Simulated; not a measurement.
**CH$_{2}$F: single-point calculation**

CH$_{2}$F, multiplicity 2, computed with UKS PBE-D4/def2-TZVPP.

The geometry comes from this level: PBE0-D4/def2-TZVP.

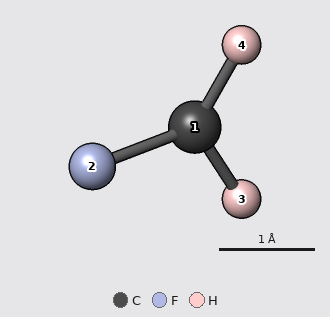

Figure 1. The structure (ball-and-stick view, seen at a tilt; atoms are numbered from 1 in the order of the input). Bond lengths as drawn: C–F 1.33 Å and C–H 1.08 Å.

## Input
```yaml
crystal:
  periodic: [false, false, false]
  atoms:
    - {symbol: C, position_ang: [0.431242, 0.515330, -0.052503]}
    - {symbol: F, position_ang: [0.815591, 1.407166, 0.857309]}
    - {symbol: H, position_ang: [-0.637211, 0.358276, -0.117745]}
    - {symbol: H, position_ang: [1.177491, -0.222806, -0.314766]}
basis:
  gaussian: {orbitals: def2-TZVPP}
magnetization: {spin_polarized: true, initial_magnetization: 1}
hamiltonian: {xc: pbe, dispersion: d4}
```

Launched with:
```bash
dft run in.yaml --threads 2 --pin off --events-out ev --progress --plain --max-ram 4352MiB
```

## Output
```
Functional definition: PBE
  name "PBE"
  cite "Perdew, Burke & Ernzerhof, Phys. Rev. Lett. 77, 3865 (1996) doi:10.1103/PhysRevLett.77.3865"
  parent pbe
  parameter kappa = 0.804
  parameter beta = 0.06672455060314922
  exchange = pbe_x(kappa = kappa, mu = beta*pi^2/3)
  correlation = pbe_c(beta = beta)
454 factors; their error is unknown
mean field evaluation 1: about -3779.2513 eV, gradient 2.4e1 eV
mean field evaluation 2: about -3777.9343 eV, gradient 2.8e1 eV
mean field evaluation 4: about -3781.8862 eV, gradient 3.0e0 eV
mean field evaluation 8: about -3781.9021 eV, gradient 2.7e-2 eV
mean field evaluation 16: about -3781.9021 eV, gradient 1.4e-5 eV
mean field -3781.90212756 eV, -138.9823397226 hartree, gradient 1.4e-5 eV, S^2 0.753148; 0 other end points of the search recorded, 0 dependent functions left out
reference -3781.90215417 eV, -138.9823407004 hartree; 9, 8 occupied and 81, 82 virtual orbitals, 454 factors
Total energy: -3781.92319502 eV, -138.9831139373 hartree
```

## Key numbers

| quantity | value |
| --- | --- |
| outcome | converged |
| total energy | −3781.9232 eV |
| mean-field energy | −3781.9022 eV |
| dispersion energy | −0.0210 eV |
| ⟨S²⟩ | 0.753 |
| SCF solution under orbital rotations | stable |
| hardware | 2 threads of Arm Neoverse V2, 95 GiB of memory available, shared host |
| wall time | 0.65 s (CPU time 1.2 s) |
| peak memory | 0.11 GiB |
